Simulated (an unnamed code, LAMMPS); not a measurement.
# 48Ga2O3-52ZnO (mol %) with crystalline order left by the classical run (93 atoms): a short ab initio trajectory

How do the atoms of 48Ga2O3-52ZnO (mol %) with crystalline order left by the classical run (93 atoms) move, and what local order do they keep?

Method: Kohn-Sham DFT, LDA, PAW (set soft_2), plane waves, in the unnamed code.

**1. The starting structure**

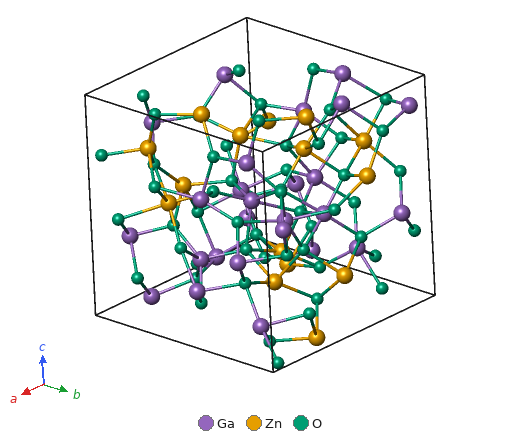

Start, viewed from a free direction; gallium purple, zinc orange, oxygen teal. Some periodic images of atoms are drawn too.

The cell holds 93 atoms: 26 Ga, 14 Zn and 53 O. Cell: a = 10.050 Å, b = 10.050 Å, c = 10.050 Å, α = 90.0°, β = 90.0°, γ = 90.0°. 93 atoms (26 Fe, 14 Zn, 53 O) placed at random at 4.69 g/cm³, melted at 5000 K for 10 ps at fixed volume with the Morse and Coulomb pair potential with partial charges (Pedone, Malavasi, Menziani, Cormack and Segre, J. Phys. Chem. B 110, 11780 (2006)). Quenched from 5000 K to 300 K at 20 K/ps and fixed volume, held 10 ps at zero pressure, then minimised at fixed cell. Then Fe was replaced by Ga and the cell scaled by 1.005 (the potential has no terms for the new elements, so the cell is a start for a DFT relaxation).

Limits known from the start: The quench rate of 20 K/ps far exceeds what a furnace or splat quench reaches, so expect more defects and frozen-in strain than in a real sample. The starting topology of bonds comes from the classical model. Only the Γ point is sampled, in a cell whose shortest periodic width is 10 Å.

**2. Single point at the start**

The forces at the start show how far the geometry lies from a minimum of this functional.

input.yaml reads:

```yaml
crystal:
  lattice:
    - [10.05029, 0.0, 0.0]
    - [0.0, 10.05029, 0.0]
    - [0.0, 0.0, 10.05029]
  atoms:
    - { symbol: Ga, position: [0.54815, 0.49623, 0.48993] }
    - { symbol: Ga, position: [0.47513, 0.21185, 0.13609] }
    - { symbol: Ga, position: [0.33124, 0.23315, 0.39329] }
    - { symbol: Ga, position: [0.19208, 0.74996, 0.21751] }
    [... 83 atom lines left out ...]
    - { symbol: O, position: [0.02455, 0.69307, 0.10726] }
    - { symbol: O, position: [0.30326, 0.80158, 0.60021] }
    - { symbol: O, position: [0.17898, 0.3562, 0.4641] }
    - { symbol: O, position: [0.01595, 0.78864, 0.8405] }
    - { symbol: O, position: [0.84596, 0.46249, 0.1211] }
    - { symbol: O, position: [0.25804, 0.09353, 0.53366] }
kpoints:
  mp_grid: { grid: [1, 1, 1] }
hamiltonian:
  xc: lda
scf:
  occupations: { method: fixed }
output:
  forces: true
```

Started as:

```bash
dft run input.yaml --threads 4 --pin off --max-ram 8192MiB --backend cpu --events-out ev --progress --plain --runs-dir out
```

The job ended after 21 s (4 threads of Arm Neoverse V1, shared host; peak memory 1.5 GiB; 81 s of CPU time).

Read from the output:

```
free energy            : -171275.8707 eV
free energy per atom   : -1841.6760 eV/atom
SCF cycles             : 12
r.m.s. force component : 0.3913 eV/Å
longest force          : 1.344 eV/Å
Fermi energy           : 7.939 eV
```

The r.m.s. force component of 0.39 eV/Å sets the starting point.

Neighbours are counted within 2.50 Å (O-Ga), 2.48 Å (O-Zn).

Length of the force by element and coordination:

| element | coordination | atoms | mean length of the force (eV/Å) | spread | least | most |
| --- | --- | --- | --- | --- | --- | --- |
| Ga | all | 26 | 0.677 | 0.292 | 0.269 | 1.34 |
| Ga | 4 | 1 | 0.782 | 0 | 0.782 | 0.782 |
| Ga | 5 | 9 | 0.660 | 0.205 | 0.269 | 0.968 |
| Ga | 6 | 16 | 0.680 | 0.338 | 0.289 | 1.34 |
| O | all | 53 | 0.612 | 0.278 | 0.0646 | 1.29 |
| O | 3 | 8 | 0.502 | 0.193 | 0.0646 | 0.776 |
| O | 4 | 39 | 0.619 | 0.248 | 0.0882 | 1.17 |
| O | 5 | 5 | 0.805 | 0.449 | 0.103 | 1.29 |
| O | 6 | 1 | 0.295 | 0 | 0.295 | 0.295 |
| Zn | all | 14 | 0.504 | 0.274 | 0.173 | 1.22 |
| Zn | 3 | 1 | 1.22 | 0 | 1.22 | 1.22 |
| Zn | 4 | 4 | 0.350 | 0.0731 | 0.288 | 0.470 |
| Zn | 5 | 7 | 0.475 | 0.243 | 0.173 | 0.856 |
| Zn | 6 | 2 | 0.559 | 0.0373 | 0.522 | 0.596 |

**3. Dynamics at 400 K**

Without a thermostat the total energy must stay constant, which tests forces and time step. The time step is 1.0 fs.

Edit input.yaml of step 2 so:

```diff
@@ -15 +15,8 @@
   forces: true
+md:
+  timestep: 1.0
+  n_steps: 210
+  ensemble: nve
+  temperature: 400
+  initial_velocities: maxwell_boltzmann
+  seed: 7642
```

Run time: 32 min. Hardware: 4 threads; peak memory 1.6 GiB.

The program notes that it switched symmetry off.

The trajectory, sampled:

| time (fs) | T (K) | potential (meV/atom) | conserved (meV/atom) |
| --- | --- | --- | --- |
| 0.0 | 400 | 0.0 | 0.00 |
| 14.0 | 294 | 13.5 | 0.03 |
| 28.0 | 378 | 2.8 | 0.01 |
| 42.0 | 377 | 3.0 | 0.02 |
| 56.0 | 396 | 0.5 | 0.01 |
| 70.0 | 377 | 3.0 | 0.02 |
| 84.0 | 401 | -0.2 | 0.01 |
| 98.0 | 446 | -5.9 | 0.01 |
| 112.0 | 425 | -3.2 | 0.02 |
| 126.0 | 412 | -1.5 | 0.01 |
| 140.0 | 368 | 4.1 | 0.02 |
| 154.0 | 389 | 1.4 | 0.01 |
| 168.0 | 352 | 6.1 | 0.02 |
| 182.0 | 376 | 3.1 | 0.01 |
| 196.0 | 351 | 6.3 | 0.02 |
| 210.0 | 405 | -0.7 | 0.01 |

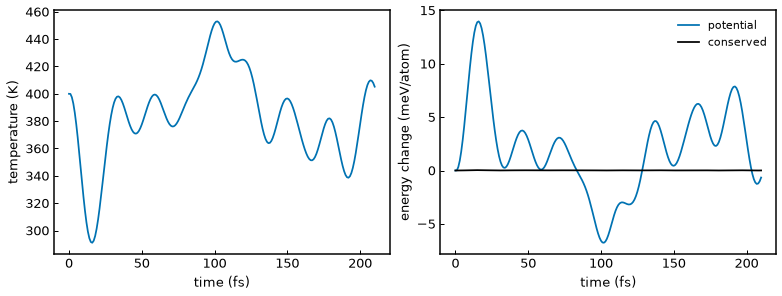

Temperature and energies against time.

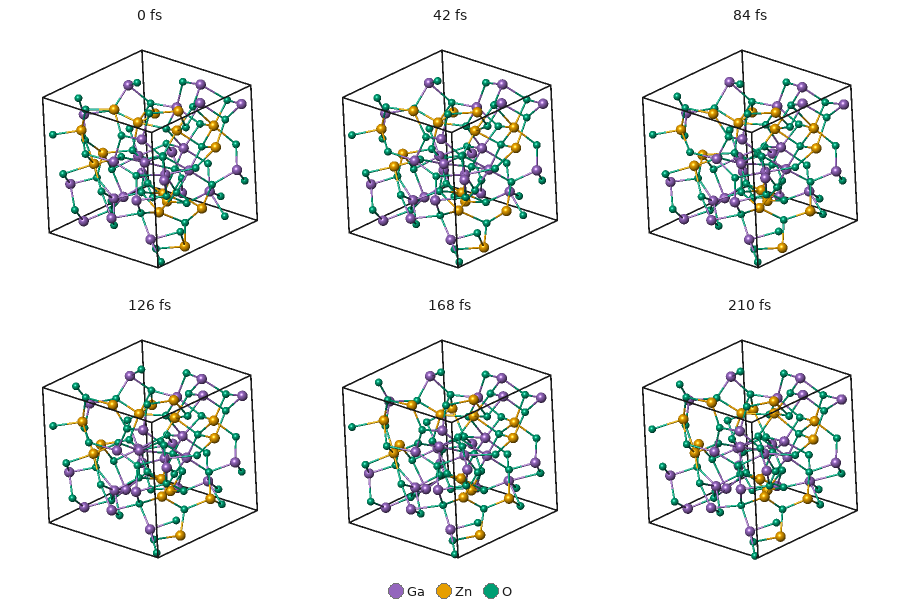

6 frames of the run.

Mean square displacement from the first frame to the last: Ga 0.12 Å², Zn 0.30 Å², O 0.14 Å².

Mean square displacement against time lag:

| time lag (fs) | Ga (Å²) | O (Å²) | Zn (Å²) |
| --- | --- | --- | --- |
| 1.0 | 1.5e-5 | 5.2e-5 | 2.0e-5 |
| 5.0 | 3.7e-4 | 0.00127 | 5.0e-4 |
| 14.0 | 0.00279 | 0.00891 | 0.00385 |
| 18.0 | 0.00454 | 0.0136 | 0.00630 |
| 27.0 | 0.00971 | 0.0245 | 0.0137 |
| 31.0 | 0.0125 | 0.0287 | 0.0178 |
| 35.0 | 0.0155 | 0.0323 | 0.0223 |
| 44.0 | 0.0229 | 0.0382 | 0.0338 |
| 48.0 | 0.0265 | 0.0402 | 0.0395 |
| 57.0 | 0.0348 | 0.0445 | 0.0533 |
| 61.0 | 0.0387 | 0.0467 | 0.0599 |
| 70.0 | 0.0474 | 0.0523 | 0.0756 |
| 74.0 | 0.0513 | 0.0550 | 0.0829 |
| 79.0 | 0.0561 | 0.0584 | 0.0923 |
| 87.0 | 0.0637 | 0.0639 | 0.108 |
| 92.0 | 0.0683 | 0.0673 | 0.118 |
| 100.0 | 0.0755 | 0.0730 | 0.133 |
| 105.0 | 0.0798 | 0.0767 | 0.143 |

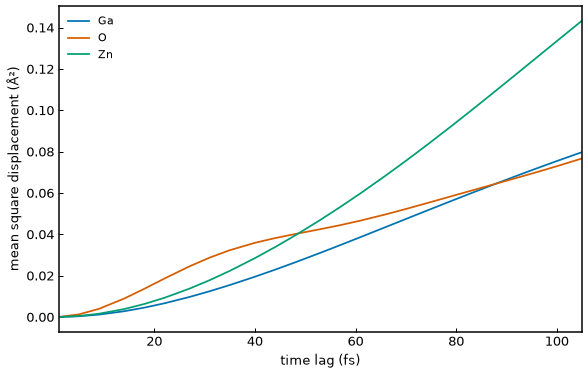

Mean square displacement against time lag.

Over the second half of 210 fs the temperature averages 385 K, falling from about 423 to 371 K (means over the first and last quarter of that half). The conserved energy stays within 0.03 meV/atom. From first frame to last Zn has the largest mean square displacement, 0.30 Å² at the end; the farthest move is 1.06 Å. The count of bonds goes from 211 in the first frame to 193 in the last, by one set of cutoffs: 21 pairs passed out of them and 3 came within. The run spans 0.21 ps, too short for its means to be equilibrium values.

**4. Local order late in the run**

The g(r) is a mean over the second half; what follows it is taken at the last frame.

Bonds before and after, by the cutoffs listed below:

| pair | bonds before | bonds after | mean before (Å) | mean after (Å) | spread before (Å) | spread after (Å) |
| --- | --- | --- | --- | --- | --- | --- |
| O-Ga | 145 | 135 | 2.024 | 1.966 | 0.120 | 0.138 |
| O-Zn | 66 | 58 | 2.044 | 1.992 | 0.105 | 0.138 |

Density 5.85 g/cm³, 10.92 Å³ an atom.

Mean of 15 frames. g(r), total and by pair (bins of 0.2 Å):

| r (Å) | total | O-O | O-Ga | O-Zn | Ga-Ga | Ga-Zn | Zn-Zn |
| --- | --- | --- | --- | --- | --- | --- | --- |
| 1.70 | 0.23 | 0.00 | 0.60 | 0.21 | 0.00 | 0.00 | 0.00 |
| 1.90 | 3.02 | 0.00 | 6.81 | 4.96 | 0.00 | 0.00 | 0.00 |
| 2.10 | 1.16 | 0.00 | 2.36 | 2.34 | 0.00 | 0.00 | 0.00 |
| 2.30 | 0.28 | 0.01 | 0.55 | 0.61 | 0.00 | 0.00 | 0.00 |
| 2.50 | 0.34 | 0.62 | 0.19 | 0.40 | 0.00 | 0.00 | 0.47 |
| 2.70 | 1.07 | 2.58 | 0.17 | 0.33 | 0.31 | 0.96 | 0.73 |
| 2.90 | 1.52 | 3.10 | 0.15 | 0.42 | 1.93 | 2.54 | 1.13 |
| 3.10 | 1.58 | 2.35 | 0.39 | 0.73 | 3.46 | 2.80 | 2.69 |
| 3.30 | 1.04 | 0.86 | 0.63 | 0.75 | 2.84 | 1.98 | 2.03 |
| 3.50 | 1.07 | 0.54 | 1.40 | 0.98 | 1.51 | 1.66 | 1.16 |
| 3.70 | 0.96 | 0.60 | 1.35 | 1.16 | 0.54 | 1.02 | 0.20 |
| 3.90 | 0.74 | 0.53 | 1.02 | 1.02 | 0.48 | 0.42 | 0.09 |
| 4.10 | 0.71 | 0.48 | 0.93 | 0.99 | 0.38 | 0.45 | 0.63 |
| 4.30 | 0.90 | 0.42 | 1.34 | 1.40 | 0.56 | 0.37 | 0.77 |
| 4.50 | 1.03 | 0.54 | 1.62 | 1.40 | 0.40 | 0.53 | 1.07 |
| 4.70 | 1.18 | 1.07 | 1.46 | 1.27 | 0.64 | 0.94 | 0.73 |
| 4.90 | 1.14 | 1.44 | 1.04 | 0.99 | 0.94 | 0.93 | 0.81 |

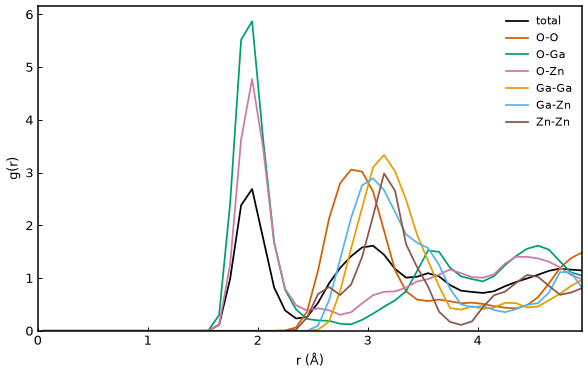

Pair distribution functions, lightly smoothed.

Bonds by pair of elements; cutoffs follow the first minimum of g(r), held within bounds set by covalent radii, and pairs that aren't listed don't count as bonded:

| pair A-B | cutoff (Å) | bonds | mean length (Å) | spread (Å) | shortest (Å) | B about A | A about B |
| --- | --- | --- | --- | --- | --- | --- | --- |
| O-Ga | 2.5 | 135 | 1.97 | 0.138 | 1.74 | 2.55 | 5.19 |
| O-Zn | 2.43 | 58 | 1.99 | 0.138 | 1.75 | 1.09 | 4.14 |

How many atoms have how many bonded neighbours:

| element | mean | 3 | 4 | 5 | 6 |
| --- | --- | --- | --- | --- | --- |
| Ga | 5.19 | 0 | 4 | 13 | 9 |
| O | 3.64 | 23 | 27 | 2 | 1 |
| Zn | 4.14 | 3 | 8 | 1 | 2 |

Bond angles, per cent of each kind in bins of 5°:

| angle (°) | O-Ga-O | Ga-O-Ga | Ga-O-Zn | O-Zn-O | Zn-O-Zn |
| --- | --- | --- | --- | --- | --- |
| 65–70 | 0.0 | 0.0 | 0.0 | 1.0 | 0.0 |
| 70–75 | 2.4 | 0.0 | 0.0 | 1.0 | 0.0 |
| 75–80 | 7.3 | 0.0 | 1.7 | 5.1 | 0.0 |
| 80–85 | 12.1 | 0.8 | 4.2 | 11.3 | 9.5 |
| 85–90 | 12.1 | 7.9 | 7.6 | 7.2 | 9.5 |
| 90–95 | 12.1 | 12.7 | 12.6 | 10.3 | 4.8 |
| 95–100 | 11.8 | 14.3 | 10.9 | 10.3 | 19.0 |
| 100–105 | 9.3 | 7.9 | 7.6 | 11.3 | 19.0 |
| 105–110 | 4.8 | 12.7 | 8.4 | 8.2 | 9.5 |
| 110–115 | 4.2 | 8.7 | 6.7 | 7.2 | 4.8 |
| 115–120 | 2.4 | 8.7 | 13.4 | 1.0 | 19.0 |
| 120–125 | 2.8 | 8.7 | 2.5 | 2.1 | 4.8 |
| 125–130 | 1.0 | 6.3 | 7.6 | 3.1 | 0.0 |
| 130–135 | 0.7 | 2.4 | 5.9 | 7.2 | 0.0 |
| 135–140 | 0.3 | 1.6 | 2.5 | 3.1 | 0.0 |
| 140–145 | 1.4 | 0.0 | 2.5 | 0.0 | 0.0 |
| 145–150 | 1.4 | 0.8 | 0.8 | 2.1 | 0.0 |
| 150–155 | 1.7 | 1.6 | 0.8 | 0.0 | 0.0 |
| 155–160 | 1.7 | 0.8 | 0.8 | 2.1 | 0.0 |
| 160–165 | 3.1 | 0.0 | 1.7 | 3.1 | 0.0 |
| 165–170 | 2.1 | 0.8 | 0.0 | 1.0 | 0.0 |
| 170–175 | 3.8 | 1.6 | 0.8 | 2.1 | 0.0 |
| 175–180 | 1.4 | 1.6 | 0.8 | 0.0 | 0.0 |

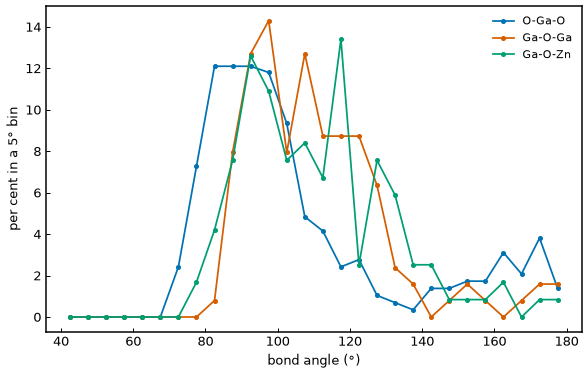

Distributions of the most common bond angles.

Bond angles (no mean is given where the spread exceeds 20°):

| angle | count | mean (°) | spread (°) |
| --- | --- | --- | --- |
| O-Ga-O | 289 | - | - |
| Ga-O-Ga | 126 | 111 | 19.8 |
| Ga-O-Zn | 119 | - | - |
| O-Zn-O | 97 | - | - |
| Zn-O-Zn | 21 | 102 | 11.7 |

Oxygen atoms by the number of network formers (Si, P, Ge, B, Al, As, Ga) bound to them:

| network formers bound to O | O atoms | per cent |
| --- | --- | --- |
| 0 | 1 | 1.9 |
| 1 | 3 | 5.7 |
| 2 | 23 | 43.4 |
| 3 | 19 | 35.8 |
| 4 | 6 | 11.3 |
| 5 | 1 | 1.9 |

Network units: each former by its oxygen neighbours and how many of them bridge to another former:

| former | O neighbours | bridging O | atoms |
| --- | --- | --- | --- |
| Ga | 4 | 3 | 1 |
| Ga | 4 | 4 | 3 |
| Ga | 5 | 4 | 1 |
| Ga | 5 | 5 | 12 |
| Ga | 6 | 5 | 1 |
| Ga | 6 | 6 | 8 |

Bond length by coordination (bonds to H left out):

| element | coordination | atoms | mean bond length (Å) |
| --- | --- | --- | --- |
| Ga | 4 | 4 | 1.86 |
| Ga | 5 | 13 | 1.96 |
| Ga | 6 | 9 | 2.01 |
| O | 3 | 23 | 1.90 |
| O | 4 | 27 | 2.00 |
| O | 5 | 2 | 2.11 |
| O | 6 | 1 | 2.19 |
| Zn | 3 | 3 | 1.91 |
| Zn | 4 | 8 | 1.97 |
| Zn | 5 | 1 | 2.03 |
| Zn | 6 | 2 | 2.11 |

Rings of the network by King's shortest-path rule, up to 12 atoms, one path for each pair of neighbours; H, halogens, alkali and alkaline-earth atoms are left out, and the last column divides by all other atoms, bonded or not:

| ring size (atoms) | rings | per network atom |
| --- | --- | --- |
| 4 | 52 | 0.559 |
| 6 | 143 | 1.54 |
| 8 | 56 | 0.602 |

For some of the pairs, g(r) has its first main peak near 3.0 Å (O-O), 1.9 Å (O-Ga), 1.9 Å (O-Zn), 3.2 Å (Ga-Ga) and 3.0 Å (Ga-Zn). By these cutoffs 50 % of Ga atoms have 5, 51 % of O atoms have 4 and 57 % of Zn atoms have 4 bonded neighbours. Counting bonds to Ga alone, not to Zn, 43 % of the oxygens join two of these atoms and 6 % one; 36 % join three; 11 % join four; 2 % join five; 2 % join none. The commonest Ga unit has 5 oxygens, 5 of them shared with other formers (12 of 26 atoms). Rings of 6 atoms are the most common (57 % of those counted); sizes run from 4 to 8.

[end of part 1 of 2]

[Logs are printed without paths, hosts, clocks, repeated set-up lines and the standing remarks that a program may print on its own settings, such as how far it seeks lower states.]

[Hosts, paths, dates, database ids (printed as entryN), source tags and the programs' standing remarks are cut or masked in the printed files.]
